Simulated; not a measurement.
**TaN: single-point calculation (part 1 of 2)**

TaN (12 atoms in the cell), computed with DFT, PBE, plane waves, PAW, spin-polarised.

The structure derives from an entry of the Crystallography Open Database. Figures and captions count atoms from 1; the log counts them from 0 in places.

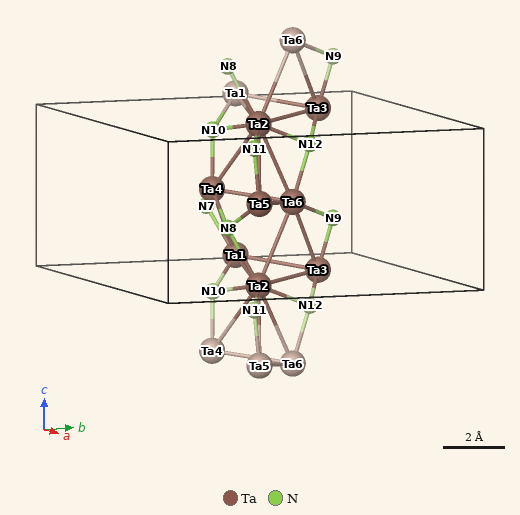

*The structure (ball-and-stick view of the cell of the calculation, with the vacuum cut short, seen slightly off an axis; neighbours outside the cell are drawn fainter; atoms are numbered from 1 in the order of the input). An atom can appear more than once, as a periodic image.*

### Input
```yaml
crystal:
  lattice:
    - [13.7, 0.0, 0.0]
    - [0.0, 12.9, 0.0]
    - [0.0, 0.0, 5.3702753736]
  atoms:
    - { symbol: Ta, position: [0.3487296612, 0.4594839371, 0.1044325567], spin: 0.9 }
    - { symbol: Ta, position: [0.562411182, 0.4351583454, -0.0277658305], spin: 0.9 }
    - { symbol: Ta, position: [0.4461359986, 0.6455407066, 0.020520533], spin: 0.9 }
    - { symbol: Ta, position: [0.4325889336, 0.3609887337, 0.5426383736], spin: 0.9 }
    - { symbol: Ta, position: [0.6739070575, 0.3924583158, 0.5110696506], spin: 0.9 }
    - { symbol: Ta, position: [0.5307383045, 0.5418604595, 0.4721491327], spin: 0.9 }
    - { symbol: "N", position: [0.3086677679, 0.3953356384, 0.4051436519], spin: 0.3 }
    - { symbol: "N", position: [0.5576369146, 0.352294328, 0.3356438266], spin: 0.3 }
    - { symbol: "N", position: [0.4771683845, 0.6740650744, 0.3467010266], spin: 0.3 }
    - { symbol: "N", position: [0.4265932407, 0.3649202831, 0.9082875336], spin: 0.3 }
    - { symbol: "N", position: [0.6849354334, 0.3738585598, 0.858420393], spin: 0.3 }
    - { symbol: "N", position: [0.5504871216, 0.5808388699, 0.8327591521], spin: 0.3 }
basis:
  ecutwfc: 420
  xc_grid: 1
kpoints:
  mp_grid: { grid: [1, 1, 9] }
hamiltonian:
  xc: pbe
scf:
  occupations: { method: fermi_dirac, width: 0.15 }
output:
  forces: true
  eigenvalues: true
  stress: true
magnetization:
  spin_polarized: true
```

Launched with:
```bash
dft run input.yaml --threads 4 --pin off --max-ram 11264MiB --backend cpu --events-out ev --progress --plain --runs-dir out
```

### Log
```
band count auto-derived: 74 (N_el = 108.0; filled up to band 54; 70 by the electrons, moments and atoms)
Engine: dft, aarch64-unknown-linux-gnu
Pseudopotentials: kind: paw
Pseudopotential: Ta, paw, valence charge 13, recommended cutoff 420 eV (normal), Ta.paw
Pseudopotential: N, paw, valence charge 5, recommended cutoff 420 eV (normal), N.paw
Functional definition: PBE
  parameter kappa = 0.804
  parameter beta = 0.06672455060314922
  exchange = pbe_x(kappa = kappa, mu = beta*pi^2/3)
  correlation = pbe_c(beta = beta)
Crystal: 12 atoms, lattice volume = 949.089 Å³
Basis set: ecut = 420 eV, 18531 PW (Γ)
Bands: 74, of which v1, the nominal top of the filled ones, is band 54 counted from 1 (53 counted from 0)
Symmetry: 1 space group operations
Space group: P1 (ITA 1), of the structure as read, at distance tolerance 9.8e-5 Å
Magnetic group: BNS 1.1 (UNI 1), of the structure as read, at distance tolerance 9.8e-5 Å
k-points: 5 of 9 (time reversal used)
Non-local potential: Ta, projectors of the file, l = 0: 3, l = 1: 2, l = 2: 2, l = 3: 1
Non-local potential: N, projectors of the file, l = 0: 2, l = 1: 2, l = 2: 1
PAW form: soft (Blöchl's): semilocal exchange-correlation on the pseudo side does not see the compensation charge
PAW one-centre angular grid: Ta, 590 points (default); XC on 64 Gauss nodes
PAW one-centre angular grid: N, 110 points (default); XC on 64 Gauss nodes
Initial density: superposition of atomic densities (neutral atoms: chi_scale 0, normalization atom)
Starting moments: Σ|m| = 7.2 μB on 12 of 12 sites
Initial wavefunctions: pseudopotential atomic-orbital guess
Functional: x = pbe(κ = 0.804, μ = 0.2195149727645171), c = pbe(β = 0.06672455060314922)
SCF iter   1: F=—  HF=-61868.089187 eV  |F-HF|=—  |Δ(HF+E_count)|=         —  Δρ=2.99e-2 (↑2.32e-2 ↓2.99e-2)  dr2=3.76e1  dr2_m=1.05e0  M=0.506 μB ∫|m|=0.618 μB  β_m=0.30  ethr=3.10e-3  ⟨swp⟩=8.0  Hψ=3358  notcnv=0
Mixer restart at iter 1: flushing history
preconditioner: auto → LDOS  [metal: Δε(μ)=0.067 eV  Ē_g=5.809 eV  σ=0.150 eV  W_gap=0.11  n_scr=116 (ndim 8)  ℏωp=8.4 eV  f_vac=0.684  D(μ)=4.11/eV (n_scr^D=8)]
spin=Collinear: LDOS preconditioning applied to the charge; magnetization (m = ρ↑ − ρ↓) channel mixes plain (no charge-response kernel on spin).
SCF iter   2: F=—  HF=-61882.530737 eV  |F-HF|=—  |Δ(HF+E_count)|=    1.44e1  Δρ=1.62e-2 (↑1.29e-2 ↓1.62e-2)  dr2=9.24e0  dr2_m=5.26e-1  M=0.454 μB ∫|m|=0.534 μB  β_m=0.44  ethr=3.10e-3  ⟨swp⟩=5.0  Hψ=2003  notcnv=0
SCF iter   3: F=—  HF=-61894.501453 eV  |F-HF|=—  |Δ(HF+E_count)|=    1.20e1  Δρ=6.36e-3 (↑6.36e-3 ↓5.13e-3)  dr2=5.03e-1  dr2_m=7.34e-2  M=0.305 μB ∫|m|=0.365 μB  β_m=0.61  ethr=3.10e-3  ⟨swp⟩=7.1  Hψ=1596  notcnv=0  defer=5
SCF iter   4: F=—  HF=-61895.124513 eV  |F-HF|=—  |Δ(HF+E_count)|=   6.23e-1  Δρ=1.68e-3 (↑1.68e-3 ↓1.53e-3)  dr2=7.37e-2  dr2_m=5.30e-3  M=0.206 μB ∫|m|=0.246 μB  β_m=0.63  ethr=4.66e-4  ⟨swp⟩=3.1  Hψ=1437  notcnv=0
SCF iter   5: F=—  HF=-61895.212558 eV  |F-HF|=—  |Δ(HF+E_count)|=   8.80e-2  Δρ=4.43e-4 (↑4.43e-4 ↓4.03e-4)  dr2=6.42e-3  dr2_m=1.71e-4  M=0.161 μB ∫|m|=0.196 μB  β_m=0.69  ethr=6.83e-5  ⟨swp⟩=2.0  Hψ=1094  notcnv=0
SCF iter   6: F=—  HF=-61895.217546 eV  |F-HF|=—  |Δ(HF+E_count)|=   4.99e-3  Δρ=1.78e-4 (↑1.72e-4 ↓1.78e-4)  dr2=9.00e-4  dr2_m=4.66e-5  M=0.143 μB ∫|m|=0.176 μB  β_m=0.73  ethr=5.94e-6  ⟨swp⟩=2.0  Hψ=1106  notcnv=0
SCF iter   7: F=—  HF=-61895.218569 eV  |F-HF|=—  |Δ(HF+E_count)|=   1.02e-3  Δρ=8.52e-5 (↑8.52e-5 ↓7.34e-5)  dr2=1.99e-4  dr2_m=8.96e-6  M=0.136 μB ∫|m|=0.167 μB  β_m=0.68  ethr=8.33e-7  ⟨swp⟩=2.0  Hψ=1089  notcnv=0
SCF iter   8: F=—  HF=-61895.218634 eV  |F-HF|=—  |Δ(HF+E_count)|=   6.57e-5  Δρ=3.05e-5 (↑2.51e-5 ↓3.05e-5)  dr2=1.60e-5  dr2_m=4.12e-6  M=0.132 μB ∫|m|=0.162 μB  β_m=0.78  ethr=1.84e-7  ⟨swp⟩=2.0  Hψ=1056  notcnv=0
SCF iter   9: F=—  HF=-61895.218670 eV  |F-HF|=—  |Δ(HF+E_count)|=   3.52e-5  Δρ=1.66e-5 (↑1.66e-5 ↓1.59e-5)  dr2=2.04e-6  dr2_m=1.99e-6  M=0.126 μB ∫|m|=0.156 μB  β_m=0.88  ethr=1.48e-8  ⟨swp⟩=2.7  Hψ=1292  notcnv=0
SCF iter  10: F=—  HF=-61895.218679 eV  |F-HF|=—  |Δ(HF+E_count)|=   9.61e-6  Δρ=1.38e-5 (↑1.35e-5 ↓1.38e-5)  dr2=5.61e-7  dr2_m=1.52e-6  M=0.121 μB ∫|m|=0.151 μB  β_m=0.94  ethr=1.89e-9  ⟨swp⟩=3.0  Hψ=1378  notcnv=0
SCF iter  11: F=—  HF=-61895.218688 eV  |F-HF|=—  |Δ(HF+E_count)|=   8.54e-6  Δρ=1.28e-5 (↑1.28e-5 ↓1.24e-5)  dr2=2.55e-7  dr2_m=1.34e-6  M=0.117 μB ∫|m|=0.146 μB  β_m=0.97  ethr=5.20e-10  ⟨swp⟩=3.8  Hψ=1462  notcnv=0
SCF iter  12: F=—  HF=-61895.218697 eV  |F-HF|=—  |Δ(HF+E_count)|=   9.11e-6  Δρ=1.22e-5 (↑1.22e-5 ↓1.16e-5)  dr2=2.14e-7  dr2_m=1.19e-6  M=0.111 μB ∫|m|=0.139 μB  β_m=0.99  ethr=2.36e-10  ⟨swp⟩=4.0  Hψ=1700  notcnv=0
SCF iter  13: F=—  HF=-61895.218713 eV  |F-HF|=—  |Δ(HF+E_count)|=   1.60e-5  Δρ=1.08e-5 (↑1.08e-5 ↓1.03e-5)  dr2=6.26e-8  dr2_m=9.58e-7  M=0.101 μB ∫|m|=0.126 μB  β_m=0.35  ethr=1.98e-10  ⟨swp⟩=4.8  Hψ=1929  notcnv=0
SCF iter  14: F=—  HF=-61895.218726 eV  |F-HF|=—  |Δ(HF+E_count)|=   1.35e-5  Δρ=9.61e-6 (↑9.61e-6 ↓9.13e-6)  dr2=1.91e-8  dr2_m=7.62e-7  M=0.091 μB ∫|m|=0.114 μB  β_m=0.29  ethr=5.79e-11  ⟨swp⟩=5.0  Hψ=2219  notcnv=0
SCF iter  15: F=—  HF=-61895.218749 eV  |F-HF|=—  |Δ(HF+E_count)|=   2.26e-5  Δρ=6.94e-6 (↑6.79e-6 ↓6.94e-6)  dr2=1.88e-8  dr2_m=4.05e-7  M=0.071 μB ∫|m|=0.089 μB  β_m=0.59  ethr=1.77e-11  ⟨swp⟩=6.5  Hψ=2785  notcnv=0
SCF iter  16: F=—  HF=-61895.218776 eV  |F-HF|=—  |Δ(HF+E_count)|=   2.72e-5  Δρ=4.62e-6 (↑2.92e-6 ↓4.62e-6)  dr2=3.62e-7  dr2_m=7.62e-8  M=0.028 μB ∫|m|=0.035 μB  β_m=0.87  ethr=1.74e-11  ⟨swp⟩=8.1  Hψ=3448  notcnv=0
SCF iter  17: F=—  HF=-61895.218780 eV  |F-HF|=—  |Δ(HF+E_count)|=   3.75e-6  Δρ=4.04e-6 (↑2.44e-6 ↓4.04e-6)  dr2=4.74e-7  dr2_m=3.11e-8  M=0.013 μB ∫|m|=0.016 μB  β_m=0.93  ethr=1.74e-11  ⟨swp⟩=6.6  Hψ=2781  notcnv=0
SCF iter  18: F=—  HF=-61895.218781 eV  |F-HF|=—  |Δ(HF+E_count)|=   1.08e-6  Δρ=2.61e-6 (↑2.17e-6 ↓2.61e-6)  dr2=2.88e-7  dr2_m=6.95e-9  M=0.003 μB ∫|m|=0.004 μB  β_m=0.80  ethr=1.74e-11  ⟨swp⟩=5.8  Hψ=2367  notcnv=0
SCF iter  19: F=—  HF=-61895.218781 eV  |F-HF|=—  |Δ(HF+E_count)|=   4.69e-9  Δρ=1.00e-6 (↑1.00e-6 ↓8.68e-7)  dr2=2.69e-8  dr2_m=1.31e-9  M=-0.004 μB ∫|m|=0.005 μB  β_m=0.82  ethr=1.74e-11  ⟨swp⟩=5.1  Hψ=2261  notcnv=0
SCF iter  20: F=—  HF=-61895.218781 eV  |F-HF|=—  |Δ(HF+E_count)|=   8.16e-8  Δρ=3.69e-7 (↑3.69e-7 ↓2.67e-7)  dr2=3.83e-9  dr2_m=4.35e-10  M=-0.001 μB ∫|m|=0.002 μB  β_m=0.86  ethr=1.74e-11  ⟨swp⟩=4.4  Hψ=1806  notcnv=0
SCF iter  21: F=—  HF=-61895.218781 eV  |F-HF|=—  |Δ(HF+E_count)|=   1.34e-8  Δρ=2.18e-7 (↑1.79e-7 ↓2.18e-7)  dr2=1.50e-9  dr2_m=1.73e-10  M=-0.000 μB ∫|m|=0.000 μB  β_m=0.83  ethr=3.54e-12  ⟨swp⟩=13.4  Hψ=3801  notcnv=0
SCF iter  22: F=-61895.218781 eV  HF=-61895.218781 eV  |F-HF|=1.38e-10  |Δ(HF+E_count)|=  6.98e-10  Δρ=9.54e-8 (↑9.54e-8 ↓8.58e-8)  dr2=1.06e-10  dr2_m=5.57e-11  M=-0.000 μB ∫|m|=0.001 μB  ethr=1.39e-12  ⟨swp⟩=3.0  Hψ=1391  notcnv=0
SCF 1 converged in 22 iterations: F = -61895.218781 eV  dr2 = 1.06e-10
  greatest PAW one-centre occupation: 1.000 electrons in one spin orbital (limit 2), on the Ta atom at site 2 (counted from 0), in its partial waves of l = 0
```

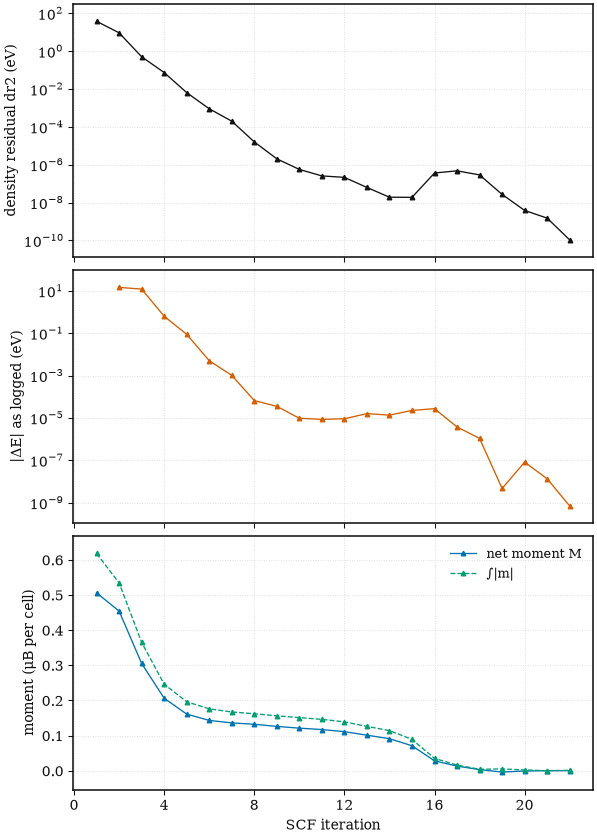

*Convergence of the self-consistent field: density residual dr2, size of the energy change and magnetic moment against the SCF iteration.*

The residual comes down, with one marked jump up, by a factor of about 20, at step 16. The net moment goes from 0.5 to 0.0 μB per cell, and ∫|m| falls to zero.

The run behind this (12 atoms in its input) took 49 s on 4 threads of Arm Neoverse V2, with a peak memory of 1.8 GiB. The host was shared, and the program was a development build.
